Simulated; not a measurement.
# MgNaH (singlet): one geometry, many settings at scale of all distances = 1.736

Aim: run MgNaH (singlet) at one geometry under a spread of methods and options, and see what each costs and gives.

Computed with an electronic-structure code, Gaussian basis. Level: the settings change from run to run.

29 further runs of the same task are left out: 16 for a known fault of the program, 12 that didn't finish, 1 set aside as unsound or not needed.

**1. What is computed**

The geometry derives from a PBE0/def2-TZVP stationary point (not a proven minimum). All distances are scaled together.

3 atoms, charge 0, spin multiplicity 1.

Atoms are counted from 1 here; the program's logs count them from 0.

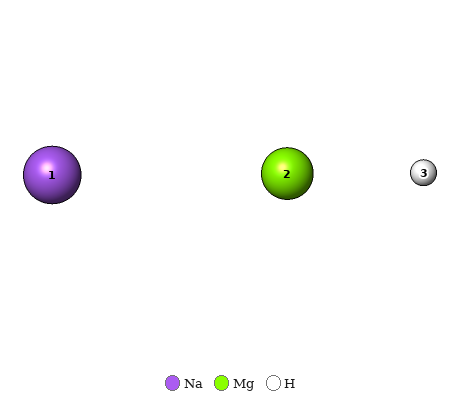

The structure; sodium purple, magnesium green, hydrogen white; atoms are numbered from 1 in the order of the file.

**2. MP2 on UHF/def2-SVP**

Contents of in.yaml:

```yaml
crystal:
  periodic: [false, false, false]
  atoms:
    - {symbol: Na, position_ang: [0.000000, 0.000000, 4.501795]}
    - {symbol: Mg, position_ang: [0.000000, 0.000000, -0.734154]}
    - {symbol: H, position_ang: [0.000000, 0.000000, -3.767641]}
basis:
  gaussian: {orbitals: def2-SVP}
magnetization: {spin_polarized: true, initial_magnetization: 0}
correlation: {method: mp2, electrons: valence}
output: {forces: true}
```

On the command line:

```
> dft run in.yaml --threads 1 --pin off --events-out ev --progress --plain --max-ram 2393MiB
```

The program printed, shortened:

```text
Functional definition: HF
  name "HF"
  cite "Fock, Z. Phys. 61, 126 (1930) doi:10.1007/BF01340294"
  parent pbe
[...]
330 factors; integrals over basis functions are off by at most 5.3e-4 eV
[...]
mean field -9845.85693717 eV, -361.8285686793 hartree, gradient 3.6e-6 eV, S^2 1.134748; 15 other end points of the search recorded, 0 dependent functions left out
2 core orbitals not correlated: weight in the atoms' cores, before any rotation towards them, 1.000 or more for the frozen orbitals, at most 0.000 for the correlated occupied ones
reference -9845.85693717 eV, -361.8285686793 hartree; 10, 10 occupied and 26, 26 virtual orbitals, 330 factors
second order -0.68929250 eV of doubles, -0.00000000 eV of singles
[...]
Total energy: -9846.54622967 eV, -361.8538997115 hartree
Atom 0 at     0.000000     0.000000     4.501795 Å, force     0.000000     0.000000    -0.042713 eV/Å
Atom 1 at     0.000000     0.000000    -0.734154 Å, force    -0.000000    -0.000000    -0.109406 eV/Å
Atom 2 at     0.000000     0.000000    -3.767641 Å, force     0.000000     0.000000     0.152118 eV/Å
Dipole moment:    -0.000000     0.000000     0.193717 e Å
```

It took 0.99 s on 1 thread of Arm Neoverse V2, shared host.

From the report: ⟨S²⟩ of the determinant 1.135 (pure singlet: 0.00). The determinant is far from a pure spin state, so its energy mixes those of several spin states (harmless only where they are near-degenerate, as at dissociation).

**3. CASSCF(18,10)/STO-3G**

Contents of in.yaml:

```yaml
crystal:
  periodic: [false, false, false]
  atoms:
    - {symbol: Na, position_ang: [0.000000, 0.000000, 4.501795]}
    - {symbol: Mg, position_ang: [0.000000, 0.000000, -0.734154]}
    - {symbol: H, position_ang: [0.000000, 0.000000, -3.767641]}
basis:
  gaussian: {orbitals: STO-3G}
correlation: {active_space: {window: {electrons: 18, orbitals: 10}, states: [{multiplicity: 1, weights: [0.5, 0.5, 1, 0.5]}, {multiplicity: 3, weights: [1]}], root: 3}}
```

Same command.

The program printed:

```text
Functional definition: HF
  name "HF"
  cite "Fock, Z. Phys. 61, 126 (1930) doi:10.1007/BF01340294"
  parent pbe
  exchange = exact_x
  correlation = 0
271 factors; integrals over basis functions are off by at most 1.5e-7 eV
mean field evaluation 1: about -9714.7275 eV, gradient 1.3e1 eV
mean field evaluation 2: about -9714.7326 eV, gradient 1.3e1 eV
mean field evaluation 4: about -9715.0672 eV, gradient 8.3e0 eV
mean field evaluation 8: about -9715.0671 eV, gradient 8.3e0 eV
mean field evaluation 16: about -9715.5958 eV, gradient 1.3e-3 eV
mean field -9715.59576149 eV, -357.0415587674 hartree, gradient 2.7e-6 eV, S^2 0.000000; 0 other end points of the search recorded, 0 dependent functions left out
reference -9715.59576149 eV, -357.0415587674 hartree; 12, 12 occupied and 7, 7 virtual orbitals, 271 factors
state -9718.26114207 eV, -357.1395096972 hartree
state -9714.99485410 eV, -357.0194758283 hartree
state -9713.76400486 eV, -356.9742429529 hartree
state -9705.37319200 eV, -356.6658862677 hartree
state -9718.26110471 eV, -357.1395083241 hartree
Total energy: -9705.37319200 eV, -356.6658862677 hartree
```

Run time: 1.1 s. Hardware: 1 thread of Arm Neoverse V2, shared host.

From the report: 100 determinants; active occupations (of the averaged states) 2.00, 2.00, 2.00, 2.00, 2.00, 2.00, 2.00, 1.59, 1.41, 1.00.

**4. CCSD(T) on UHF/def2-SVPD**

Contents of in.yaml:

```yaml
crystal:
  periodic: [false, false, false]
  atoms:
    - {symbol: Na, position_ang: [0.000000, 0.000000, 4.501795]}
    - {symbol: Mg, position_ang: [0.000000, 0.000000, -0.734154]}
    - {symbol: H, position_ang: [0.000000, 0.000000, -3.767641]}
basis:
  gaussian: {orbitals: def2-SVPD}
magnetization: {spin_polarized: true, initial_magnetization: 0}
hamiltonian: {pseudopotentials: {relativity: none}}
correlation: {method: ccsd_t, electrons: valence}
```

Same command.

The program printed, shortened:

```text
Functional definition: HF
  name "HF"
  cite "Fock, Z. Phys. 61, 126 (1930) doi:10.1007/BF01340294"
  parent pbe
[...]
393 factors; integrals over basis functions are off by at most 7.1e-4 eV
[...]
mean field -9845.86499088 eV, -361.8288646480 hartree, gradient 1.5e-6 eV, S^2 1.133838; 18 other end points of the search recorded, 0 dependent functions left out
determinant -9845.86499088 eV, -361.8288646480 hartree, with singles and doubles -9847.02336019 eV, -361.8714339347 hartree
determinant -9844.64365356 eV, -361.7839813292 hartree, with singles and doubles -9846.36274885 eV, -361.8471569159 hartree
determinant -9844.61830509 eV, -361.7830497902 hartree, with singles and doubles -9846.53290029 eV, -361.8534098660 hartree
determinant -9844.13722787 eV, -361.7653705284 hartree, with singles and doubles -9844.64977173 eV, -361.7842061677 hartree
[...]
determinant -9842.87373598 eV, -361.7189380580 hartree, with singles and doubles -9844.38095274 eV, -361.7743272520 hartree
determinant -9845.86499088 eV, -361.8288646480 hartree, with singles and doubles -9847.03675910 eV, -361.8719263355 hartree
determinant -9844.61830509 eV, -361.7830497902 hartree, with singles and doubles -9846.91746762 eV, -361.8675424546 hartree
determinant -9844.26024020 eV, -361.7698911482 hartree, with singles and doubles -9846.84675973 eV, -361.8649439876 hartree
2 core orbitals not correlated: weight in the atoms' cores, before any rotation towards them, 1.000 or more for the frozen orbitals, at most 0.000 for the correlated occupied ones
reference -9845.86499088 eV, -361.8288646480 hartree; 10, 10 occupied and 35, 35 virtual orbitals, 393 factors
second order -0.74432136 eV of doubles, -0.00000000 eV of singles
cycle   1  -1.17176633 eV  change    1.9e-6 eV  update   6.4e-6
perturbative correction -0.02010009 eV, -0.0007386648 hartree
Total energy: -9847.05685730 eV, -361.8726649310 hartree
```

It took 14 s on 1 thread of Arm Neoverse V2, shared host.

From the report: ⟨S²⟩ of the determinant 1.134 (pure singlet: 0.00); correlation -1.1919 eV; T1 0.026; largest double amplitude 0.07. The determinant is far from a pure spin state, so its energy mixes those of several spin states (harmless only where they are near-degenerate, as at dissociation).

**5. CCSD on UHF/cc-pVDZ**

Contents of in.yaml:

```yaml
crystal:
  periodic: [false, false, false]
  atoms:
    - {symbol: Na, position_ang: [0.000000, 0.000000, 4.501795]}
    - {symbol: Mg, position_ang: [0.000000, 0.000000, -0.734154]}
    - {symbol: H, position_ang: [0.000000, 0.000000, -3.767641]}
basis:
  gaussian: {orbitals: cc-pVDZ}
magnetization: {spin_polarized: true, initial_magnetization: 0}
correlation: {method: ccsd, electrons: valence, diis_vectors: 2}
scf: {lower_state_search: full}
output: {forces: true}
```

The command is unchanged.

The program printed, shortened:

```text
Functional definition: HF
  name "HF"
  cite "Fock, Z. Phys. 61, 126 (1930) doi:10.1007/BF01340294"
  parent pbe
[...]
373 factors; integrals over basis functions are off by at most 7.3e-4 eV
[...]
mean field -9849.49047092 eV, -361.9620985818 hartree, gradient 2.5e-6 eV, S^2 1.125997; 20 other end points of the search recorded, 0 dependent functions left out
determinant -9849.49047092 eV, -361.9620985818 hartree, with singles and doubles -9850.53921382 eV, -362.0006391727 hartree
determinant -9848.20300996 eV, -361.9147852642 hartree, with singles and doubles -9849.17120754 eV, -361.9503658690 hartree
determinant -9848.16582543 eV, -361.9134187580 hartree, with singles and doubles -9849.90062265 eV, -361.9771713801 hartree
determinant -9847.70343372 eV, -361.8964261760 hartree, with singles and doubles -9848.03351224 eV, -361.9085563378 hartree
[...]
determinant -9847.75030941 eV, -361.8981488258 hartree, with singles and doubles -9850.27295446 eV, -361.9908543217 hartree
2 core orbitals not correlated: weight in the atoms' cores, before any rotation towards them, 1.000 or more for the frozen orbitals, at most 0.000 for the correlated occupied ones
reference -9849.49047092 eV, -361.9620985818 hartree; 10, 10 occupied and 29, 29 virtual orbitals, 373 factors
second order -0.66049898 eV of doubles, -0.00000000 eV of singles
cycle   1  -1.04341538 eV  change   -6.6e-2 eV  update   1.6e-2
[...]
cycle   9  -1.05217429 eV  change   -1.3e-7 eV  update   3.6e-7
[...]
Total energy: -9850.54264521 eV, -362.0007652738 hartree
Atom 0 at     0.000000     0.000000     4.501795 Å, force    -0.000000    -0.000000    -0.047923 eV/Å
Atom 1 at     0.000000     0.000000    -0.734154 Å, force     0.000000     0.000000    -0.207518 eV/Å
Atom 2 at     0.000000     0.000000    -3.767641 Å, force    -0.000000    -0.000000     0.255441 eV/Å
Dipole moment:    -0.000000     0.000000     0.242328 e Å
```

Wall time 18 s (1 thread of Arm Neoverse V2, shared host).

From the report: ⟨S²⟩ of the determinant 1.126 (pure singlet: 0.00); correlation -1.0522 eV; T1 0.024; largest double amplitude 0.08. The determinant is far from a pure spin state, so its energy mixes those of several spin states (harmless only where they are near-degenerate, as at dissociation).

**6. CCSDT on RHF/aug-cc-pVDZ**

Contents of in.yaml:

```yaml
crystal:
  periodic: [false, false, false]
  atoms:
    - {symbol: Na, position_ang: [0.000000, 0.000000, 4.501795]}
    - {symbol: Mg, position_ang: [0.000000, 0.000000, -0.734154]}
    - {symbol: H, position_ang: [0.000000, 0.000000, -3.767641]}
basis:
  gaussian: {orbitals: aug-cc-pVDZ}
magnetization: {spin_polarized: false}
correlation: {method: ccsdt, electrons: outside_noble_gas, diis_vectors: 12}
output: {forces: true}
```

The command is unchanged.

The program printed, shortened:

```text
Functional definition: HF
  name "HF"
  cite "Fock, Z. Phys. 61, 126 (1930) doi:10.1007/BF01340294"
  parent pbe
[...]
1076 factors; integrals over basis functions are off by at most 2.5e-7 eV
[...]
mean field -9847.85176997 eV, -361.9018774329 hartree, gradient 2.0e-6 eV, S^2 0.000000; 0 other end points of the search recorded, 0 dependent functions left out; unrestricted orbitals would lower it
[...]
unrestricted determinant -9849.49726848 eV, -361.9623483877 hartree, S^2 1.1279
10 core orbitals not correlated: weight in the atoms' cores, before any rotation towards them, 1.000 or more for the frozen orbitals, at most 0.000 for the correlated occupied ones
reference -9847.85176997 eV, -361.9018774329 hartree; 2, 2 occupied and 51, 51 virtual orbitals, 1076 factors
second order -1.49765340 eV of doubles, -0.00000000 eV of singles
cycle   1  -1.83942846 eV  change   -3.4e-1 eV  update   1.6e-1
[...]
cycle  30  -2.70878238 eV  change   -3.0e-8 eV  update   3.1e-7
WARN: these amplitudes may be one of several solutions (largest doubles amplitude 0.73, level shift 0.00 eV)
[...]
Total energy: -9850.56055236 eV, -362.0014233493 hartree
Atom 0 at     0.000000     0.000000     4.501795 Å, force     0.000000    -0.000000    -0.112869 eV/Å
Atom 1 at     0.000000     0.000000    -0.734154 Å, force     0.000000    -0.000000    -0.331631 eV/Å
Atom 2 at     0.000000     0.000000    -3.767641 Å, force    -0.000000     0.000000     0.444500 eV/Å
Dipole moment:     0.000000     0.000000     0.558981 e Å
```

Wall time 33 s (1 thread of Arm Neoverse V2, shared host).

From the report: correlation -2.7088 eV; T1 0.259; largest double amplitude 0.73. The report flags that the cluster equations may have other roots.

**7. The runs in one table**

 † marks a result that the program doubts.

```tsv
level	correlated	functions	energy (eV)	time
MP2 on UHF/def2-SVP	valence	38	-9846.5462	0.99 s
CASSCF(18,10)/STO-3G (excited root 3 of an average)		19	-9705.3732	1.1 s
CCSD(T) on UHF/def2-SVPD	valence	47	-9847.0569	14 s
CCSD on UHF/cc-pVDZ	valence	41	-9850.5426	18 s
CCSDT on RHF/aug-cc-pVDZ †	outside noble gas	63	-9850.5606	33 s
```

**8. Outcome**

| quantity | value |
| --- | --- |
| runs | 5 |
| quickest | MP2 on UHF/def2-SVP, 0.99 s |
| slowest | CCSDT on RHF/aug-cc-pVDZ †, 33 s |

In words: Total energies in different bases, with other cores or another treatment of relativity can't be set against each other. CCSDT on RHF/aug-cc-pVDZ † took 33 times as long as MP2 on UHF/def2-SVP; the jobs differ in more than the method.
